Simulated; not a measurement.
The structure in question:

```cif
data_structure
_symmetry_space_group_name_H-M 'P 1'
_symmetry_Int_Tables_number 1
_cell_length_a 3.9744
_cell_length_b 3.9744
_cell_length_c 8.3964
_cell_angle_alpha 90.000
_cell_angle_beta 90.000
_cell_angle_gamma 90.000
_cell_volume 132.63
loop_
_atom_site_label
_atom_site_type_symbol
_atom_site_fract_x
_atom_site_fract_y
_atom_site_fract_z
_atom_site_occupancy
Ag1 Ag 0.00000 0.50000 0.25000 1
Ag2 Ag 0.50000 0.00000 0.25000 1
Ag3 Ag 0.50000 0.50000 0.00000 1
As1 As 0.00000 0.00000 0.00000 1
Ag4 Ag 0.50000 0.00000 0.75000 1
Ag5 Ag 0.00000 0.50000 0.75000 1
Ag6 Ag 0.00000 0.00000 0.50000 1
As2 As 0.50000 0.50000 0.50000 1
```

Q: Give a crystallographic description of this input.

A: The structure is one of Ag3As. The structure has I4/mmm (No. 139) symmetry and a body-centred tetragonal lattice. Atoms per cell: 8 (6 Ag, 2 As). The Ag atoms are each bonded to eight Ag and four As in a cuboctahedral arrangement (2.81 to 2.89 Å to Ag, 2.81 to 2.89 Å to As). Each As atom has twelve Ag in a cuboctahedral arrangement at 2.81 to 2.89 Å around it. The bonds build a three-dimensional framework.

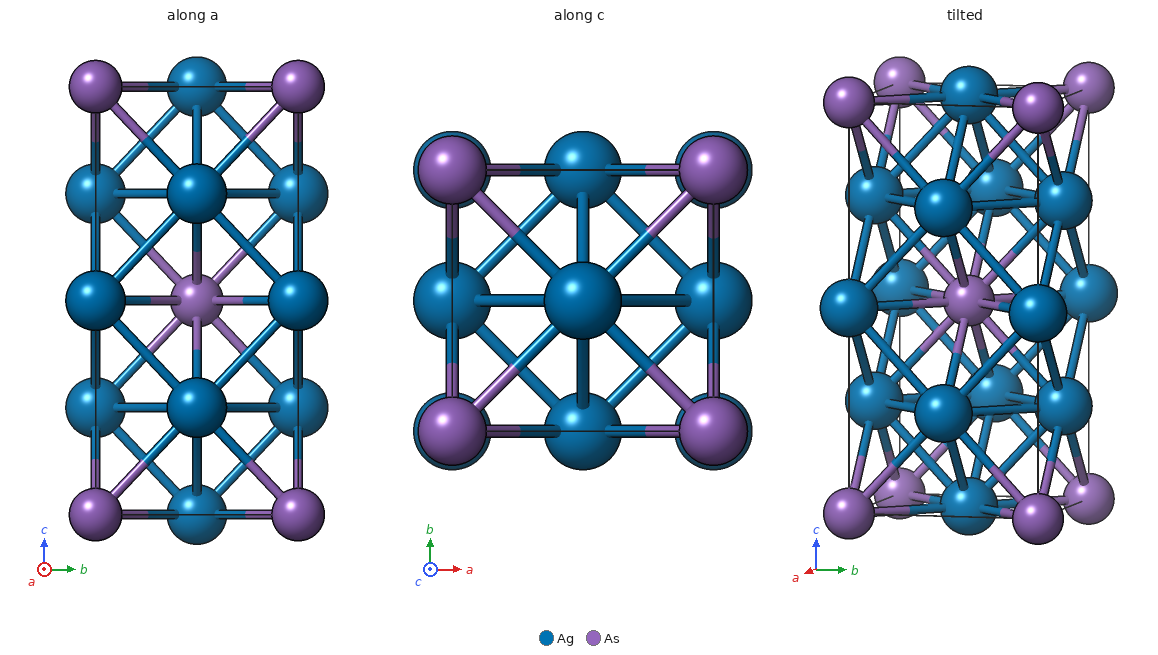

A ball-and-stick rendering, viewed along the a axis, along the c axis and slightly off an axis. Atoms at the boundary of the conventional unit cell (the box) are drawn once for each face, edge or corner they touch. Colours: silver blue, arsenic purple.

Provenance: a structure listed in the Materials Project. The cell was then strained or its atoms displaced on purpose. It was the input of a calculation with the program.

Time and hardware: the PBEsol single point behind this (4 atoms in its input) took 82 s (wall time) on one thread (processor not recorded). The program was a development build.
